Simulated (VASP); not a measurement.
# BN: density of states

BN (space group P6₃/mmc, No. 194), a = 2.491 Å and c = 6.466 Å. Calculated in VASP with the LDA functional (15 × 15 × 5 k-points). The cell was relaxed with LDA. Zero is the top of the valence band.

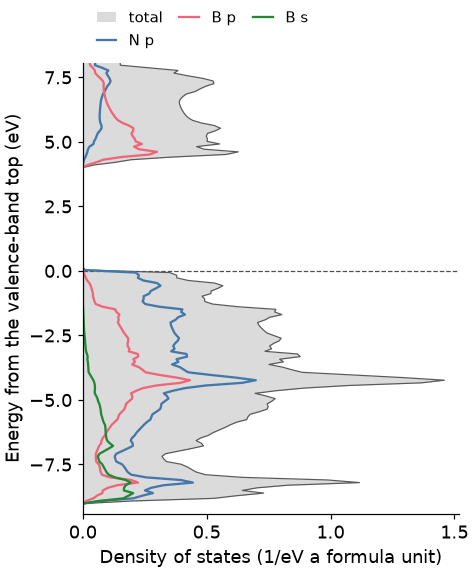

Between 0 and 4.07 eV the mesh has no states: that is the gap. A run along a band path gives 3.99 eV. From about −8.9 eV up to zero the filled states follow one another without a break and hold 6 electrons a formula unit; taken together they are mainly N p (about 45 %). The run's other 2 electrons a formula unit lie deeper. In the first eV above the gap the states are mainly B p (about 45 %). LDA as a rule gives too small a gap, so the measured one is probably larger. Shares are parts of the total, and like the curves by orbital they count only what lies inside spheres round the atoms.

The run (VASP, SCF and DOS, LDA, BN, 4 atoms, k-mesh 15×15×5, cutoff 520 eV) took 19 s on 4 MPI ranks of Intel Xeon Platinum 8259CL at 2.50GHz (Skylake/Cascade Lake), shared host.
